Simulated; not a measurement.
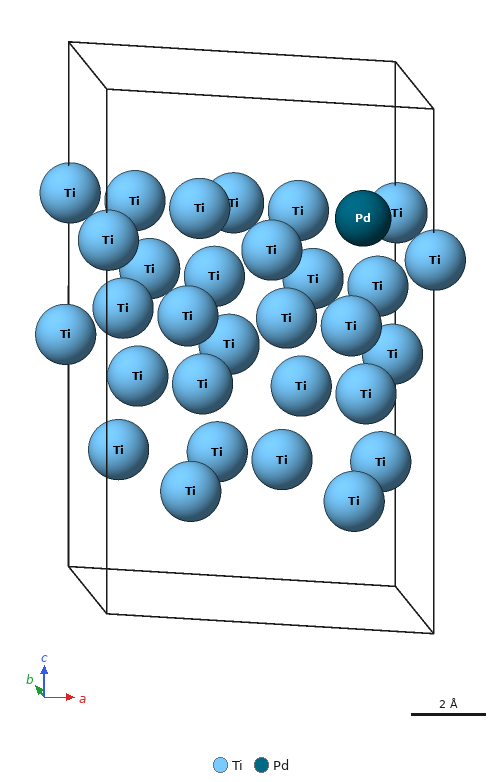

*The structure as given in the input (spheres-only view of the cell of the calculation, with the vacuum cut short, seen slightly off an axis). An atom can appear more than once, as a periodic image.*

# Run report: Ti23Pd, geometry relaxation (part 1 of 3)

The run: geometry relaxation of Ti23Pd (slab, 24 atoms in the cell). Method and program: DFT PBE, scalar-relativistic, plane waves, PAW, no spin polarisation.

The structure derives from a Materials Project entry. The input holds or restrains some coordinates. Forces given for the steps count only the free coordinates. It belongs to a series of runs on one base structure; here: Pd in place of Ti, atoms relaxed.

### Output
```
Engine: dft, aarch64-unknown-linux-gnu
Pseudopotentials: kind: paw
Pseudopotential: Ti, paw, valence charge 12, recommended cutoff 420 eV (normal), Ti.paw
Pseudopotential: Pd, paw, valence charge 18, recommended cutoff 420 eV (normal), Pd.paw
Functional definition: PBE
  parameter kappa = 0.804
  parameter beta = 0.06672455060314922
  exchange = pbe_x(kappa = kappa, mu = beta*pi^2/3)
  correlation = pbe_c(beta = beta)
Crystal: 24 atoms, lattice volume = 1139.735 Å³
Basis set: ecut = 420 eV, 22209 PW (Γ), exchange–correlation on 128×72×360 points (8 copies of the dense FFT grid, shifted against one another)
Bands: 177, of which v1, the nominal top of the filled ones, is band 147 counted from 1 (146 counted from 0)
Symmetry: 1 space group operations
Space group: P1 (ITA 1), of the structure as read, at distance tolerance 1.0e-4 Å
k-points: 8 of 15 (time reversal used)
Non-local potential: Ti, projectors of the file, l = 0: 3, l = 1: 2, l = 2: 3, l = 3: 1
Non-local potential: Pd, projectors of the file, l = 0: 2, l = 1: 2, l = 2: 2, l = 3: 1
PAW form: soft (Blöchl's): semilocal exchange-correlation on the pseudo side does not see the compensation charge
PAW one-centre angular grid: Ti, 590 points (default); XC on 64 Gauss nodes
PAW one-centre angular grid: Pd, 590 points (default); XC on 64 Gauss nodes
Initial density: superposition of atomic densities (neutral atoms: chi_scale 0, normalization atom), corrected by the library's trained network
Initial wavefunctions: pseudopotential atomic-orbital guess
Functional: x = pbe(κ = 0.804, μ = 0.2195149727645171), c = pbe(β = 0.06672455060314922)
SCF iter   1: F=—  HF=-64455.621548 eV  |F-HF|=—  |Δ(HF+E_count)|=         —  Δρ=7.32e-3  dr2=1.58e0  ethr=1.77e-3  p=-0.067 e·Å  D=-1.06e-2 V/Å  ΔV_dip=0.27 eV  dr2_dipole=2.78e-1  V_vac-E_F(+/−)=4.05/3.78 eV  ⟨swp⟩=9.8  Hψ=6464  notcnv=0
efield: sawtooth ramp at fractional position 0.9800 (placed from the atoms, in the widest stretch of the axis that holds none; the zero of the levels goes with the place), width 0.0400; the density the first Hamiltonian is built on has a dipole p = -0.067 e·Å; the dipole correction subtracts the counter field D = -1.06e-2 V/Å, which shifts the + side's vacuum level by +0.27 eV against the − side's; the planar-averaged density in the ramp window peaks in size at 1.4e-5 e/Å³
preconditioner: auto → LDOS  [metal: Δε(μ)=0.002 eV  Ē_g=2.346 eV  σ=0.100 eV  W_gap=0.01  n_scr=194 (ndim 8)  ℏωp=11.1 eV  f_vac=0.564  D(μ)=38.30/eV (n_scr^D=282)  β→1.0]
SCF iter   2: F=—  HF=-64455.561834 eV  |F-HF|=—  |Δ(HF+E_count)|=   5.97e-2  Δρ=5.17e-3  dr2=4.79e-1  ethr=5.37e-4  p=-0.031 e·Å  D=-4.95e-3 V/Å  ΔV_dip=0.13 eV  dr2_dipole=3.52e-3  V_vac-E_F(+/−)=4.15/4.03 eV  ⟨swp⟩=2.2  Hψ=2196  notcnv=0  defer=86
SCF iter   3: F=—  HF=-64455.519259 eV  |F-HF|=—  |Δ(HF+E_count)|=   4.26e-2  Δρ=1.67e-3  dr2=6.38e-2  ethr=1.63e-4  p=-0.036 e·Å  D=-5.77e-3 V/Å  ΔV_dip=0.15 eV  dr2_dipole=1.81e-3  V_vac-E_F(+/−)=4.13/3.98 eV  ⟨swp⟩=2.0  Hψ=1884  notcnv=0  defer=86
SCF iter   4: F=—  HF=-64455.514947 eV  |F-HF|=—  |Δ(HF+E_count)|=   4.31e-3  Δρ=3.84e-4  dr2=3.81e-3  ethr=2.17e-5  p=-0.032 e·Å  D=-5.06e-3 V/Å  ΔV_dip=0.13 eV  dr2_dipole=3.63e-4  V_vac-E_F(+/−)=4.13/4.00 eV  ⟨swp⟩=2.2  Hψ=1743  notcnv=0  defer=86
SCF iter   5: F=—  HF=-64455.515328 eV  |F-HF|=—  |Δ(HF+E_count)|=   3.81e-4  Δρ=1.37e-4  dr2=5.34e-4  ethr=1.30e-6  p=-0.030 e·Å  D=-4.70e-3 V/Å  ΔV_dip=0.12 eV  dr2_dipole=1.27e-5  V_vac-E_F(+/−)=4.13/4.01 eV  ⟨swp⟩=2.0  Hψ=1859  notcnv=0  defer=85
SCF iter   6: F=—  HF=-64455.515418 eV  |F-HF|=—  |Δ(HF+E_count)|=   9.01e-5  Δρ=7.06e-5  dr2=1.23e-4  ethr=1.82e-7  p=-0.028 e·Å  D=-4.50e-3 V/Å  ΔV_dip=0.12 eV  dr2_dipole=6.25e-8  V_vac-E_F(+/−)=4.12/4.00 eV  ⟨swp⟩=2.2  Hψ=1731  notcnv=0  defer=85
SCF iter   7: F=-64455.515418 eV  HF=-64455.515436 eV  |F-HF|=1.83e-5  |Δ(HF+E_count)|=   1.80e-5  Δρ=3.74e-5  dr2=2.86e-5  ethr=1.36e-8  p=-0.028 e·Å  D=-4.39e-3 V/Å  ΔV_dip=0.11 eV  dr2_dipole=6.39e-8  V_vac-E_F(+/−)=4.11/4.00 eV  ⟨swp⟩=24.0  Hψ=7967  notcnv=0
SCF 1 converged in 7 iterations: F = -64455.515418 eV  dr2 = 2.86e-5
  greatest PAW one-centre occupation: 0.999 electrons in one spin orbital (limit 2), on the Pd atom at site 23 (counted from 0), in its partial waves of l = 0
relax step   1: F+E_penalty+E_count = -64455.51541792 eV  Δ(F+E_penalty+E_count) = +0.000e0 eV  max|allowed force component| = 7.310e-1 eV/Å  Δτ_max = 0.0000 Å  (7 SCF iters, dr2 threshold 4.00e-5 eV, accepted)
Initial density: handed on by an earlier stage of this run
Initial wavefunctions: those handed on with the density
iter 1 solved again at ethr=1.37e-3 eV; its pass at ethr=3.10e-3 eV (dr2=4.02e0 eV) is discarded
SCF iter   1: F=—  HF=-64455.956777 eV  |F-HF|=—  |Δ(HF+E_count)|=         —  Δρ=8.90e-3  dr2=4.38e0  ethr=1.37e-3  p=-0.028 e·Å  D=-4.39e-3 V/Å  ΔV_dip=0.11 eV  dr2_dipole=6.50e-1  V_vac-E_F(+/−)=4.13/4.02 eV  ⟨swp⟩=1.1  Hψ=4648  notcnv=0  defer=11
efield: sawtooth ramp at fractional position 0.9800 (handed on by an earlier solve), width 0.0400; the density the first Hamiltonian is built on has a dipole p = -0.028 e·Å; the dipole correction subtracts the counter field D = -4.39e-3 V/Å, which shifts the + side's vacuum level by +0.11 eV against the − side's; the planar-averaged density in the ramp window peaks in size at 2.9e-6 e/Å³
preconditioner: auto → LDOS  [metal: Δε(μ)=0.008 eV  Ē_g=2.372 eV  σ=0.100 eV  W_gap=0.04  n_scr=194 (ndim 8)  ℏωp=11.1 eV  f_vac=0.571  D(μ)=39.87/eV (n_scr^D=310)  β→1.0]
SCF iter   2: F=—  HF=-64455.777382 eV  |F-HF|=—  |Δ(HF+E_count)|=   1.79e-1  Δρ=4.93e-3  dr2=4.95e-1  ethr=1.37e-3  p=-0.004 e·Å  D=-6.04e-4 V/Å  ΔV_dip=0.02 eV  dr2_dipole=3.12e-4  V_vac-E_F(+/−)=4.01/4.00 eV  ⟨swp⟩=3.4  Hψ=1936  notcnv=0  defer=11
SCF iter   3: F=—  HF=-64455.723897 eV  |F-HF|=—  |Δ(HF+E_count)|=   5.35e-2  Δρ=1.87e-3  dr2=8.12e-2  ethr=1.68e-4  p=-0.006 e·Å  D=-8.82e-4 V/Å  ΔV_dip=0.02 eV  dr2_dipole=4.93e-3  V_vac-E_F(+/−)=4.02/4.00 eV  ⟨swp⟩=2.5  Hψ=2780  notcnv=0  defer=74
SCF iter   4: F=—  HF=-64455.714995 eV  |F-HF|=—  |Δ(HF+E_count)|=   8.90e-3  Δρ=4.19e-4  dr2=7.17e-3  ethr=2.76e-5  p=-0.004 e·Å  D=-5.90e-4 V/Å  ΔV_dip=0.02 eV  dr2_dipole=7.72e-4  V_vac-E_F(+/−)=4.01/4.00 eV  ⟨swp⟩=3.0  Hψ=2366  notcnv=0  defer=74
SCF iter   5: F=—  HF=-64455.715217 eV  |F-HF|=—  |Δ(HF+E_count)|=   2.22e-4  Δρ=1.63e-4  dr2=6.50e-4  ethr=2.44e-6  p=-0.001 e·Å  D=-9.18e-5 V/Å  ΔV_dip=0.00 eV  dr2_dipole=3.09e-5  V_vac-E_F(+/−)=4.00/4.00 eV  ⟨swp⟩=2.0  Hψ=1752  notcnv=0  defer=74
SCF iter   6: F=—  HF=-64455.715280 eV  |F-HF|=—  |Δ(HF+E_count)|=   6.31e-5  Δρ=5.77e-5  dr2=8.50e-5  ethr=2.21e-7  p=0.001 e·Å  D=1.47e-4 V/Å  ΔV_dip=-0.00 eV  dr2_dipole=5.11e-8  V_vac-E_F(+/−)=3.99/4.00 eV  ⟨swp⟩=2.2  Hψ=1840  notcnv=0  defer=74
SCF iter   7: F=-64455.715303 eV  HF=-64455.715303 eV  |F-HF|=3.82e-7  |Δ(HF+E_count)|=   2.35e-5  Δρ=2.28e-5  dr2=1.06e-5  ethr=1.14e-8  p=0.002 e·Å  D=3.23e-4 V/Å  ΔV_dip=-0.01 eV  dr2_dipole=2.38e-10  V_vac-E_F(+/−)=3.99/4.00 eV  ⟨swp⟩=23.9  Hψ=7063  notcnv=0
SCF 2 converged in 7 iterations: F = -64455.715303 eV  dr2 = 1.06e-5
[... from here on the iterations of each SCF are left out, up to the last one ...]
relax step   2: F+E_penalty+E_count = -64455.71530311 eV  Δ(F+E_penalty+E_count) = -1.999e-1 eV  max|allowed force component| = 5.486e-1 eV/Å  Δτ_max = 0.1949 Å  (7 SCF iters, dr2 threshold 3.34e-5 eV, accepted)
efield: sawtooth ramp at fractional position 0.9800 (handed on by an earlier solve), width 0.0400; the density the first Hamiltonian is built on has a dipole p = 0.002 e·Å; the dipole correction subtracts the counter field D = 3.23e-4 V/Å, which shifts the + side's vacuum level by -0.01 eV against the − side's; the planar-averaged density in the ramp window peaks in size at 2.8e-6 e/Å³
preconditioner: auto → LDOS  [metal: Δε(μ)=0.008 eV  Ē_g=2.383 eV  σ=0.100 eV  W_gap=0.05  n_scr=194 (ndim 8)  ℏωp=11.1 eV  f_vac=0.571  D(μ)=38.57/eV (n_scr^D=282)  β→1.0]
SCF 3 converged in 7 iterations: F = -64455.772284 eV  dr2 = 1.07e-5
relax step   3: F+E_penalty+E_count = -64455.77228406 eV  Δ(F+E_penalty+E_count) = -5.698e-2 eV  max|allowed force component| = 1.147e-1 eV/Å  Δτ_max = 0.0976 Å  (7 SCF iters, dr2 threshold 1.88e-5 eV, accepted)
efield: sawtooth ramp at fractional position 0.9800 (handed on by an earlier solve), width 0.0400; the density the first Hamiltonian is built on has a dipole p = -0.003 e·Å; the dipole correction subtracts the counter field D = -4.51e-4 V/Å, which shifts the + side's vacuum level by +0.01 eV against the − side's; the planar-averaged density in the ramp window peaks in size at 2.6e-6 e/Å³
preconditioner: auto → LDOS  [metal: Δε(μ)=0.003 eV  Ē_g=2.383 eV  σ=0.100 eV  W_gap=0.01  n_scr=194 (ndim 8)  ℏωp=11.1 eV  f_vac=0.570  D(μ)=38.60/eV (n_scr^D=286)  β→1.0]
SCF 4 converged in 9 iterations: F = -64455.784913 eV  dr2 = 3.96e-8
relax step   4: F+E_penalty+E_count = -64455.78491297 eV  Δ(F+E_penalty+E_count) = -1.263e-2 eV  max|allowed force component| = 9.564e-2 eV/Å  Δτ_max = 0.0366 Å  (9 SCF iters, accepted)
efield: sawtooth ramp at fractional position 0.9800 (handed on by an earlier solve), width 0.0400; the density the first Hamiltonian is built on has a dipole p = -0.006 e·Å; the dipole correction subtracts the counter field D = -1.02e-3 V/Å, which shifts the + side's vacuum level by +0.03 eV against the − side's; the planar-averaged density in the ramp window peaks in size at 1.9e-6 e/Å³
preconditioner: auto → LDOS  [metal: Δε(μ)=0.003 eV  Ē_g=2.387 eV  σ=0.100 eV  W_gap=0.02  n_scr=194 (ndim 8)  ℏωp=11.1 eV  f_vac=0.571  D(μ)=38.52/eV (n_scr^D=282)  β→1.0]
SCF 5 converged in 10 iterations: F = -64455.787728 eV  dr2 = 7.36e-9
relax step   5: F+E_penalty+E_count = -64455.78772762 eV  Δ(F+E_penalty+E_count) = -2.815e-3 eV  max|allowed force component| = 6.468e-2 eV/Å  Δτ_max = 0.0613 Å  (10 SCF iters, accepted)
efield: sawtooth ramp at fractional position 0.9800 (handed on by an earlier solve), width 0.0400; the density the first Hamiltonian is built on has a dipole p = -0.005 e·Å; the dipole correction subtracts the counter field D = -8.71e-4 V/Å, which shifts the + side's vacuum level by +0.02 eV against the − side's; the planar-averaged density in the ramp window peaks in size at 1.6e-6 e/Å³
preconditioner: auto → LDOS  [metal: Δε(μ)=0.002 eV  Ē_g=2.394 eV  σ=0.100 eV  W_gap=0.01  n_scr=194 (ndim 8)  ℏωp=11.1 eV  f_vac=0.571  D(μ)=38.72/eV (n_scr^D=294)  β→1.0]
SCF 6 converged in 6 iterations: F = -64455.789543 eV  dr2 = 1.12e-6
relax step   6: F+E_penalty+E_count = -64455.78954290 eV  Δ(F+E_penalty+E_count) = -1.815e-3 eV  max|allowed force component| = 4.081e-2 eV/Å  Δτ_max = 0.0224 Å  (6 SCF iters, dr2 threshold 1.91e-6 eV, accepted)
SCF iter   1: F=—  HF=-64455.790827 eV  |F-HF|=—  |Δ(HF+E_count)|=         —  Δρ=7.62e-4  dr2=2.55e-2  ethr=4.10e-5  p=-0.005 e·Å  D=-8.25e-4 V/Å  ΔV_dip=0.02 eV  dr2_dipole=4.06e-3  V_vac-E_F(+/−)=4.02/4.00 eV  ⟨swp⟩=2.0  Hψ=2246  notcnv=0  defer=81
efield: sawtooth ramp at fractional position 0.9800 (handed on by an earlier solve), width 0.0400; the density the first Hamiltonian is built on has a dipole p = -0.005 e·Å; the dipole correction subtracts the counter field D = -8.25e-4 V/Å, which shifts the + side's vacuum level by +0.02 eV against the − side's; the planar-averaged density in the ramp window peaks in size at 1.7e-6 e/Å³
preconditioner: auto → LDOS  [metal: Δε(μ)=0.003 eV  Ē_g=2.396 eV  σ=0.100 eV  W_gap=0.02  n_scr=194 (ndim 8)  ℏωp=11.1 eV  f_vac=0.571  D(μ)=38.68/eV (n_scr^D=286)  β→1.0]
SCF iter   2: F=—  HF=-64455.789895 eV  |F-HF|=—  |Δ(HF+E_count)|=   9.32e-4  Δρ=4.81e-4  dr2=5.26e-3  ethr=8.68e-6  p=-0.004 e·Å  D=-7.07e-4 V/Å  ΔV_dip=0.02 eV  dr2_dipole=4.73e-5  V_vac-E_F(+/−)=4.02/4.00 eV  ⟨swp⟩=2.0  Hψ=1994  notcnv=0  defer=80
SCF iter   3: F=—  HF=-64455.789583 eV  |F-HF|=—  |Δ(HF+E_count)|=   3.12e-4  Δρ=1.71e-4  dr2=7.12e-4  ethr=1.79e-6  p=-0.005 e·Å  D=-8.49e-4 V/Å  ΔV_dip=0.02 eV  dr2_dipole=1.06e-5  V_vac-E_F(+/−)=4.02/4.00 eV  ⟨swp⟩=2.0  Hψ=2308  notcnv=0  defer=80
SCF iter   4: F=—  HF=-64455.789534 eV  |F-HF|=—  |Δ(HF+E_count)|=   4.92e-5  Δρ=3.12e-5  dr2=2.36e-5  ethr=2.42e-7  p=-0.005 e·Å  D=-8.60e-4 V/Å  ΔV_dip=0.02 eV  dr2_dipole=1.84e-7  V_vac-E_F(+/−)=4.02/4.00 eV  ⟨swp⟩=2.9  Hψ=1848  notcnv=0  defer=80
SCF iter   5: F=—  HF=-64455.789937 eV  |F-HF|=—  |Δ(HF+E_count)|=   4.04e-4  Δρ=1.55e-5  dr2=4.76e-6  ethr=8.01e-9  p=-0.006 e·Å  D=-8.99e-4 V/Å  ΔV_dip=0.02 eV  dr2_dipole=4.36e-8  V_vac-E_F(+/−)=4.02/4.00 eV  ⟨swp⟩=3.0  Hψ=2143  notcnv=0  defer=80
SCF iter   6: F=—  HF=-64455.789939 eV  |F-HF|=—  |Δ(HF+E_count)|=   1.42e-6  Δρ=5.23e-6  dr2=7.60e-7  ethr=1.62e-9  p=-0.006 e·Å  D=-9.24e-4 V/Å  ΔV_dip=0.02 eV  dr2_dipole=3.84e-8  V_vac-E_F(+/−)=4.02/4.00 eV  ⟨swp⟩=2.0  Hψ=2313  notcnv=0  defer=80
SCF iter   7: F=-64455.789939 eV  HF=-64455.789939 eV  |F-HF|=6.33e-8  |Δ(HF+E_count)|=   2.66e-7  Δρ=1.69e-6  dr2=5.63e-8  ethr=3.40e-11  p=-0.006 e·Å  D=-9.40e-4 V/Å  ΔV_dip=0.02 eV  dr2_dipole=3.28e-9  V_vac-E_F(+/−)=4.02/4.00 eV  ⟨swp⟩=13.6  Hψ=6352  notcnv=0
SCF 7 converged in 7 iterations: F = -64455.789939 eV  dr2 = 5.63e-8
relax step   7: F+E_penalty+E_count = -64455.78993909 eV  Δ(F+E_penalty+E_count) = -3.962e-4 eV  max|allowed force component| = 2.512e-2 eV/Å  Δτ_max = 0.0174 Å  (7 SCF iters, accepted)
```

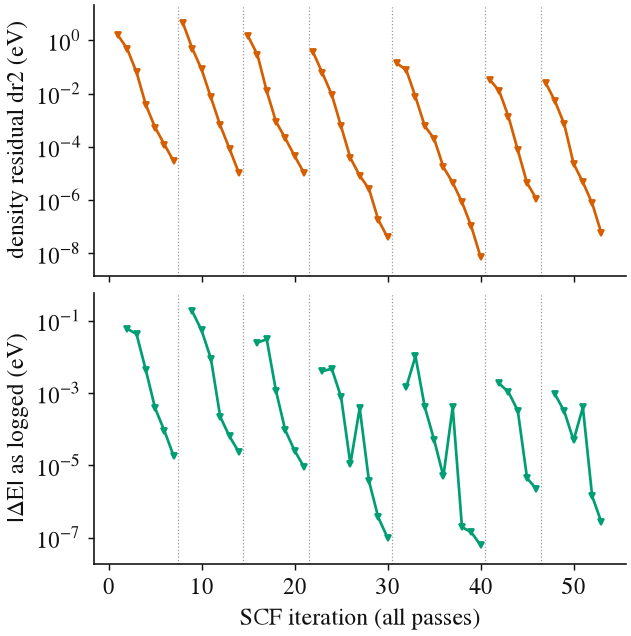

*Convergence of the self-consistent field: density residual dr2 and size of the energy change against the SCF iteration. The dotted lines part the SCF passes of the relaxation: geometry steps, rejected trials and re-solves on a re-selected basis.*

The 7 passes take 6 to 10 iterations each, 53 in all.

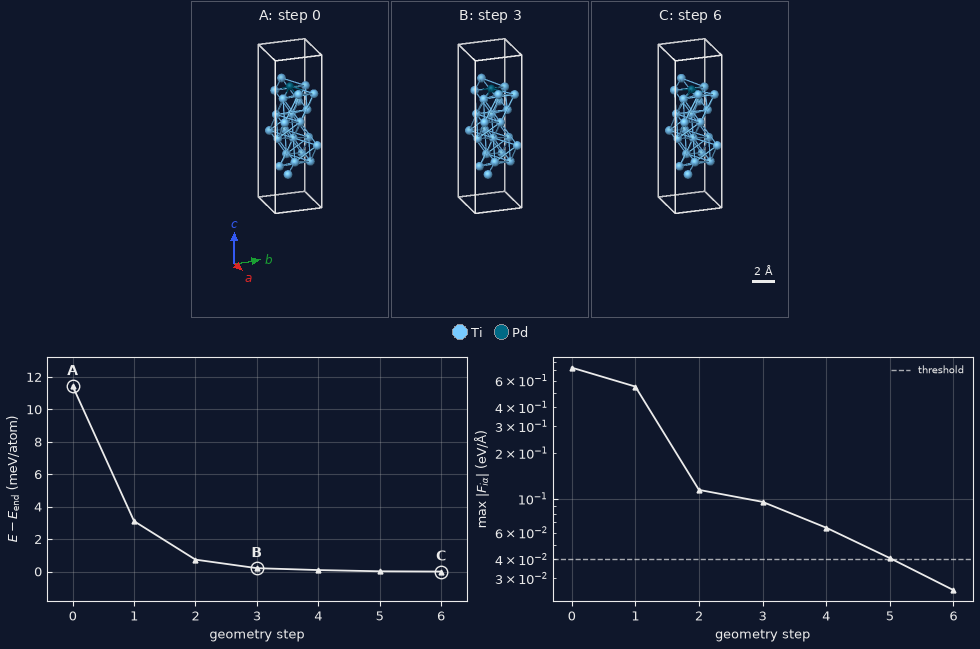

*Frames of the restrained relaxation (ball-and-stick view of the cell of the calculation, with the vacuum cut short (origin shifted), seen slightly off an axis) above the curves, on which the letters mark them (the first geometry is step 0 here and step 1 in the log).*

Time and hardware: the PBE relaxation behind this (24 atoms in its input) needed 9.2 min of wall time on 4 threads of Arm Neoverse V2, with a peak memory of 4.1 GiB. Command: `dft run input.yaml --threads 4 --pin off --max-ram 8847MiB --backend cpu --events-out ev --progress --plain --runs-dir out`. The host was shared with other jobs. The program was a development build.
